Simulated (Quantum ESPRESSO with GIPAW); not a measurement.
## Solid-state NMR of ZrO2 by GIPAW

Wanted: NMR shieldings for each site of ZrO2.

Main program and level: Quantum ESPRESSO with GIPAW 8.0dev (patched build); DFT, PBEsol, plane-wave PAW (pslibrary 1.0.0 recipes), scalar-relativistic, GIPAW; a patched development version of the program.

## Step 1: The starting structure

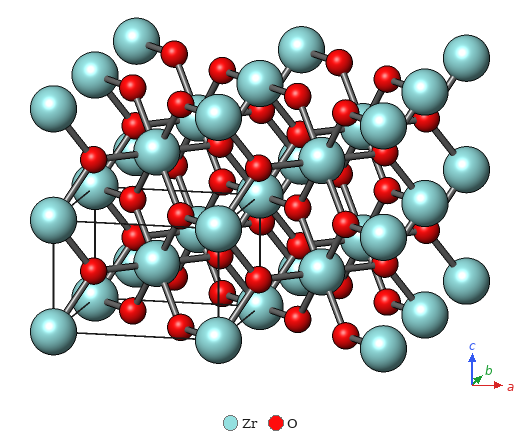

Start, viewed slightly off an axis; zirconium light teal, oxygen red. 2×2×2 cells are drawn. Some periodic images of atoms are drawn too.

The cell is a computed entry of the Materials Project; it need not be the form that is stable at ambient conditions.

## Step 2: The SCF step

First the ground state. The response equations take the occupied wavefunctions as exact, so conv_thr is set much tighter than for an energy. No empty states are asked for: the response is solved without them. The mesh has a spacing of 0.33 Å⁻¹ at most. The PAW files were made with ld1.x from the pslibrary 1.0.0 recipes, with GIPAW reconstruction switched on.

scf.in reads:

```
&control
  calculation = 'scf'
  prefix = 'x'
  outdir = './tmp/'
  pseudo_dir = './'
/
&system
  ibrav = 0
  nat = 6
  ntyp = 2
  ecutwfc = 55
  ecutrho = 330
  nbnd = 24
/
&electrons
  conv_thr = 1.0d-10
  mixing_beta = 0.7
  electron_maxstep = 100
/
ATOMIC_SPECIES
  Zr 91.224 Zr.pbesol-spn-kjpaw_psl.1.0.0-gipaw.UPF
  O 15.999 O.pbesol-n-kjpaw_psl.1.0.0-gipaw.UPF
CELL_PARAMETERS angstrom
  4.86770750 0.00000000 0.00000000
  0.00000000 4.86770750 0.00000000
  0.00000000 0.00000000 3.25879982
ATOMIC_POSITIONS crystal
  Zr 0.50000000 0.50000000 0.50000000
  Zr 0.00000000 0.00000000 0.00000000
  O 0.30559733 0.69440267 0.00000000
  O 0.80559733 0.80559733 0.50000000
  O 0.19440267 0.19440267 0.50000000
  O 0.69440267 0.30559733 0.00000000
K_POINTS automatic
  4 4 6 1 1 1
```

Launch:

```
$ mpirun -np 4 pw.x -nk 4 -in scf.in > scf.out
```

Output:

```text
using ibrav=0 with symmetry is DISCOURAGED, use correct ibrav instead

     bravais-lattice index     =            0
     lattice parameter (alat)  =       9.1986  a.u.
     unit-cell volume          =     521.0786 (a.u.)^3
     number of atoms/cell      =            6
     number of atomic types    =            2
     number of electrons       =        48.00
     number of Kohn-Sham states=           24
     kinetic-energy cutoff     =      55.0000  Ry
     charge density cutoff     =     330.0000  Ry
     scf convergence threshold =      1.0E-10
     mixing beta               =       0.7000
     number of iterations used =            8  plain     mixing
     Exchange-correlation= SLA-PW-PSX-PSC
                           (   1   4  10   8   0   0   0)
[...]
Zr               12.00    91.22400     Zr( 1.00)
     O                 6.00    15.99900     O ( 1.00)

     16 Sym. Ops., with inversion, found ( 8 have fractional translation)
[...]
number of k points=     9
[...]
Dense  grid:    52763 G-vectors     FFT dimensions: (  54,  54,  36)

     Smooth grid:    28765 G-vectors     FFT dimensions: (  48,  48,  30)

     Check: negative core charge=   -0.000005

     Initial potential from superposition of free atoms

     starting charge      47.9961, renormalised to      48.0000
     Starting wfcs are   42 randomized atomic wfcs

     Self-consistent Calculation

     iteration #  1     ecut=    55.00 Ry     beta= 0.70
     Davidson diagonalization with overlap
     ethr =  1.00E-02,  avg # of iterations =  1.0

     total energy              =    -770.52713406 Ry
     estimated scf accuracy    <       2.20406456 Ry

     iteration #  2     ecut=    55.00 Ry     beta= 0.70
     Davidson diagonalization with overlap
     ethr =  4.59E-03,  avg # of iterations =  6.8

     total energy              =    -771.41495693 Ry
     estimated scf accuracy    <       2.61508275 Ry

     iteration #  3     ecut=    55.00 Ry     beta= 0.70
     Davidson diagonalization with overlap
     ethr =  4.59E-03,  avg # of iterations =  2.0

     total energy              =    -771.32619897 Ry
     estimated scf accuracy    <       0.50595054 Ry

[...]
total energy              =    -771.77367561 Ry
[...]
iteration # 34     ecut=    55.00 Ry     beta= 0.70
     Davidson diagonalization with overlap
     ethr =  4.07E-13,  avg # of iterations =  3.4

     total energy              =    -771.77367561 Ry
     estimated scf accuracy    <          4.6E-10 Ry

     iteration # 35     ecut=    55.00 Ry     beta= 0.70
     Davidson diagonalization with overlap
     ethr =  4.07E-13,  avg # of iterations =  6.1

     End of self-consistent calculation
     [one-electron energies left out]

!    total energy              =    -771.77367561 Ry
     total all-electron energy =    -14988.110697 Ry
     estimated scf accuracy    <          3.0E-11 Ry

     The total energy is the sum of the following terms:
     one-electron contribution =     -77.94221469 Ry
     hartree contribution      =      67.35862771 Ry
     xc contribution           =     -65.32370790 Ry
     ewald contribution        =    -247.12639905 Ry
     one-center paw contrib.   =    -448.73998169 Ry

     convergence has been achieved in  35 iterations
[...]
JOB DONE.
```

It took 46 s on 4 MPI ranks of Arm Neoverse V1, shared host; peak memory 0.61 GiB.

It converged in 35 cycles to an estimated accuracy of 3e-11 Ry, on 9 irreducible k-points.

## Step 3: Magnetic response

The job finds the current that a weak uniform field induces (applied as a long wave, q_gipaw) and the field that this current makes at each nucleus. On atoms with p or d valence electrons much of the paramagnetic part arises close to the nucleus, where the PAW partial waves rebuild the true states. pawproj makes the reconstruction use the PAW data sets' own projectors.

nmr.in reads:

```
&inputgipaw
  job = 'nmr'
  prefix = 'x'
  tmp_dir = './tmp/'
  restart_mode = 'from_scratch'
  verbosity = 'low'
  q_gipaw = 0.01
  spline_ps = .true.
  conv_threshold = 1.0d-11
  use_nmr_macroscopic_shape = .false.
  pawproj(1) = .true.
  pawproj(2) = .true.
/
```

Launch:

```
$ mpirun -np 4 gipaw.x -in nmr.in > nmr.out
```

Output:

```text
[banner, memory and clock lines left out]
[a note of our patched build left out]

     Parallelizing q-star over 1 images

     IMPORTANT: XC functional enforced from input :
     Exchange-correlation= PBESOL
                           (   1   4  10   8   0   0   0)
     Any further DFT definition will be discarded
     Please, verify this is what you really want

     Check: negative core charge=   -0.000005
[...]
projs nearly linearly dependent: l=0  n1,n2= 1, 2  s=  0.99376748
[...]
alpha_pv=     94.7452 eV

     spline_ps is .false., expect some extrapolation errors

     q-space interpolation up to    66.00 Rydberg

     GIPAW job: nmr
     NMR macroscopic correction: no
[...]
Computing the magnetic susceptibility     isolve=0    ethr=  0.1000E-10
     Starting from scratch
     k-point #    1 of     9      pool #  1    cpu time:       1.0
[...]
End of magnetic susceptibility calculation

     f-sum rule (1st term):
           -49.6490          0.0000          0.0000
             0.0000        -49.6490          0.0000
             0.0000          0.0000        -49.6253

     f-sum rule (2nd term):
            -0.6665          0.0000          0.0000
             0.0000         -0.6665          0.0000
             0.0000          0.0000         -0.6761

     f-sum rule (should be   -50.3078):
           -50.3155          0.0000          0.0000
             0.0000        -50.3155          0.0000
             0.0000          0.0000        -50.3014

[... susceptibilities left out ...]
     Contributions to the NMR chemical shifts: -------------------------------

     Macroscopic shape contribution in ppm:                    0.00
             0.0000          0.0000          0.0000
             0.0000          0.0000          0.0000
             0.0000          0.0000          0.0000

     Core contribution in ppm:

     Atom  1  Zr  pos: (  0.500000  0.500000  0.334737)  core sigma:        3666.73
     Atom  2  Zr  pos: (  0.000000  0.000000  0.000000)  core sigma:        3666.73
     Atom  3  O   pos: (  0.305597  0.694403  0.000000)  core sigma:         270.50
     Atom  4  O   pos: (  0.805597  0.805597  0.334737)  core sigma:         270.50
     Atom  5  O   pos: (  0.194403  0.194403  0.334737)  core sigma:         270.50
     Atom  6  O   pos: (  0.694403  0.305597  0.000000)  core sigma:         270.50

     Bare contribution in ppm:

     Atom  1  Zr  pos: (  0.500000  0.500000  0.334737)  bare sigma:         -35.01
[...]
Atom  2  Zr  pos: (  0.000000  0.000000  0.000000)  bare sigma:         -35.01
[...]
Atom  3  O   pos: (  0.305597  0.694403  0.000000)  bare sigma:         -61.56
[...]
Atom  4  O   pos: (  0.805597  0.805597  0.334737)  bare sigma:         -61.56
[...]
Atom  5  O   pos: (  0.194403  0.194403  0.334737)  bare sigma:         -61.56
[...]
Atom  6  O   pos: (  0.694403  0.305597  0.000000)  bare sigma:         -61.56
[...]
Diamagnetic contribution in ppm:

     Atom  1  Zr  pos: (  0.500000  0.500000  0.334737)  dia sigma:         -27.44
[...]
Atom  2  Zr  pos: (  0.000000  0.000000  0.000000)  dia sigma:         -27.44
[...]
Atom  3  O   pos: (  0.305597  0.694403  0.000000)  dia sigma:          17.58
[...]
Atom  4  O   pos: (  0.805597  0.805597  0.334737)  dia sigma:          17.58
[...]
Atom  5  O   pos: (  0.194403  0.194403  0.334737)  dia sigma:          17.58
[...]
Atom  6  O   pos: (  0.694403  0.305597  0.000000)  dia sigma:          17.58
[...]
Paramagnetic contribution in ppm:

     Atom  1  Zr  pos: (  0.500000  0.500000  0.334737)  para sigma:       -2968.35
[...]
Atom  2  Zr  pos: (  0.000000  0.000000  0.000000)  para sigma:       -2968.35
[...]
Atom  3  O   pos: (  0.305597  0.694403  0.000000)  para sigma:        -214.56
[...]
Atom  4  O   pos: (  0.805597  0.805597  0.334737)  para sigma:        -214.56
[...]
Atom  5  O   pos: (  0.194403  0.194403  0.334737)  para sigma:        -214.56
[...]
Atom  6  O   pos: (  0.694403  0.305597  0.000000)  para sigma:        -214.56
[...]
Paramagnetic US occ-occ contribution in ppm:

     Atom  1  Zr  pos: (  0.500000  0.500000  0.334737)  para_oo sigma:         -12.75
[...]
Atom  2  Zr  pos: (  0.000000  0.000000  0.000000)  para_oo sigma:         -12.75
[...]
Atom  3  O   pos: (  0.305597  0.694403  0.000000)  para_oo sigma:           1.09
[...]
Atom  4  O   pos: (  0.805597  0.805597  0.334737)  para_oo sigma:           1.09
[...]
Atom  5  O   pos: (  0.194403  0.194403  0.334737)  para_oo sigma:           1.09
[...]
Atom  6  O   pos: (  0.694403  0.305597  0.000000)  para_oo sigma:           1.09
[...]
Paramagnetic US L_R Q_R contribution in ppm:

     Atom  1  Zr  pos: (  0.500000  0.500000  0.334737)  para_lq sigma:        1016.91
[...]
Atom  2  Zr  pos: (  0.000000  0.000000  0.000000)  para_lq sigma:        1016.91
[...]
Atom  3  O   pos: (  0.305597  0.694403  0.000000)  para_lq sigma:        -211.56
[...]
Atom  4  O   pos: (  0.805597  0.805597  0.334737)  para_lq sigma:        -211.56
[...]
Atom  5  O   pos: (  0.194403  0.194403  0.334737)  para_lq sigma:        -211.56
[...]
Atom  6  O   pos: (  0.694403  0.305597  0.000000)  para_lq sigma:        -211.56
[...]
Total NMR chemical shifts in ppm: ---------------------------------------
     (adopting the Simpson convention for anisotropy and asymmetry)-----------

     Atom  1  Zr  pos: (  0.500000  0.500000  0.334737)  Total sigma:        1640.08
          1650.4711        178.4994         -0.0000
           178.4994       1650.4711          0.0000
            -0.0000          0.0000       1619.3002

     Zr      1    anisotropy:    283.33    eta:    0.7800
[...]
Atom  2  Zr  pos: (  0.000000  0.000000  0.000000)  Total sigma:        1640.08
[... its tensor is left out ...]
     Atom  3  O   pos: (  0.305597  0.694403  0.000000)  Total sigma:        -198.51
          -201.1222       -136.7993          0.0000
          -136.7993       -201.1222          0.0000
            -0.0000         -0.0000       -193.2728

     O       3    anisotropy:   -209.12    eta:    0.9249
[...]
Atom  4  O   pos: (  0.805597  0.805597  0.334737)  Total sigma:        -198.51
[... its tensor is left out ...]
     Atom  5  O   pos: (  0.194403  0.194403  0.334737)  Total sigma:        -198.51
[... its tensor is left out ...]
     Atom  6  O   pos: (  0.694403  0.305597  0.000000)  Total sigma:        -198.51
[... its tensor is left out ...]
```

Wall time 2.6 min (4 MPI ranks); peak memory 0.34 GiB.

The f-sum rule is met to 0.0077 of 50.3 (0.02 %). Converged shieldings require that this miss be small, but a small miss does not prove them.

From the symmetric part of each tensor, with principal values σ11 ≤ σ22 ≤ σ33: σ_iso is their mean, the span is σ33 − σ11 and the skew 3(σ_iso − σ22)/span. (gipaw.x prints an anisotropy in another convention.)

| site | atom no. | atoms in cell | σ_iso (ppm) | span (ppm) | skew |
| --- | --- | --- | --- | --- | --- |
| Zr | 1 | 2 | 1640 | 357 | 0.17 |
| O | 3 | 4 | -198.5 | 273.6 | -0.06 |

The macroscopic shape term is switched off. For a spherical sample the valence susceptibility of this run would add about 3 ppm to every site, a rough estimate, since the susceptibility converges slowly and lacks part of the PAW terms. Differences within the crystal don't depend on it, but shieldings of different compounds can't be compared to better than a few ppm without it.

In this run the largest span among the lighter atoms is that of O (site symmetry m2m), with principal values -337.9, -193.3 and -64.3 ppm.

17O and 91Zr also have a quadrupolar coupling here. It is not given: on PAW files the efg job of this gipaw.x leaves out the augmentation charge of neighbouring atoms and can miss by tens of per cent.

## Step 4: From shieldings to shifts

Covalently bonded atoms count as neighbours within 1.18 times the sum of their radii. Otherwise a cation's neighbours lie within 1.2 times its shortest bond (1.3 for large cations, each anion's radius taken off where they differ), and an anion's are the cations that count it.

| site | atom no. | atoms in cell | surroundings | bonds (Å) | σ_iso (ppm) |
| --- | --- | --- | --- | --- | --- |
| Zr | 1 | 2 | ZrO6 | 2.10 to 2.11 | 1640 |
| O | 3 | 4 | bound to Zr3 | 2.10 to 2.11 | -198.5 |

## Step 5: Other settings and structures

Each row names what was changed: another mesh tests the sampling of the zone; another functional shows how far the paramagnetic term hangs on the exchange-correlation form; another cutoff tests the basis.

Changes of σ_iso (ppm) against the run above (PBEsol, cutoffs 55 and 330 Ry, mesh 4×4×6, 13 min). Times are CPU times of pw.x and gipaw.x together, on 4 MPI ranks of Arm Neoverse V1, shared host; on a shared host they are rough.

| run | CPU time | f-sum miss | Zr | O |
| --- | --- | --- | --- | --- |
| mesh 5×5×7 | 31 min | 0.0036 | -0.2 | -0.2 |
| PBE | 14 min | 0.0074 | +20.5 | +8.1 |
| cutoffs 45 and 330 Ry | 10 min | 0.018 | -3.3 | -0.4 |

The largest move is +20.5 ppm, on Zr, from PBE.

## Step 6: What came out

```yaml
17o_shielding_without_shape_term: -198.5 ppm
91zr_shielding_without_shape_term: 1640 ppm
```

What this shows: 17O has one site (bound to Zr3), with isotropic shielding -198.5 ppm (shape term left out). A shift needs a reference, δ = σ_ref − σ, fixed on measured compounds; for 17O of this kind at this level too few were at hand, or they scattered too widely about a line, so none is given. Going to mesh 5×5×7 changes no isotropic shielding by more than 0.25 ppm, so the main run is converged in that respect. A higher cutoff was not carried through on these files. The cheaper run with cutoffs 45 and 330 Ry takes about 75 % of the time and is off by 0.41 ppm on O, and by 3.3 ppm at most. The largest change with the functional is 20.5 ppm in absolute shielding; part of that drops out once each functional has its own reference line. The scalar-relativistic files are used with non-relativistic response operators, which weighs most on the heavy atoms' own shieldings. This build of gipaw.x prints that it is not audited and that its numbers are no references by themselves. It also reports spline_ps as false although the input sets it; why was not traced. pw.x warned of eigenvalues not converged in some cycles of 2 ground-state runs, which then met the threshold.

[Banner, clock, file and message-heading lines were taken out of the pw.x and gipaw.x logs.]

[Logs are printed without paths, hosts, clocks, repeated set-up lines and the standing remarks that a program may print on its own settings, such as how far it seeks lower states.]

[Hosts, paths, dates, database ids (printed as entryN), source tags and the programs' standing remarks are cut or masked in the printed files.]

[Where no reference line passes its bar on scatter, no shift is given, so a measured shift of this compound may stand uncompared.]
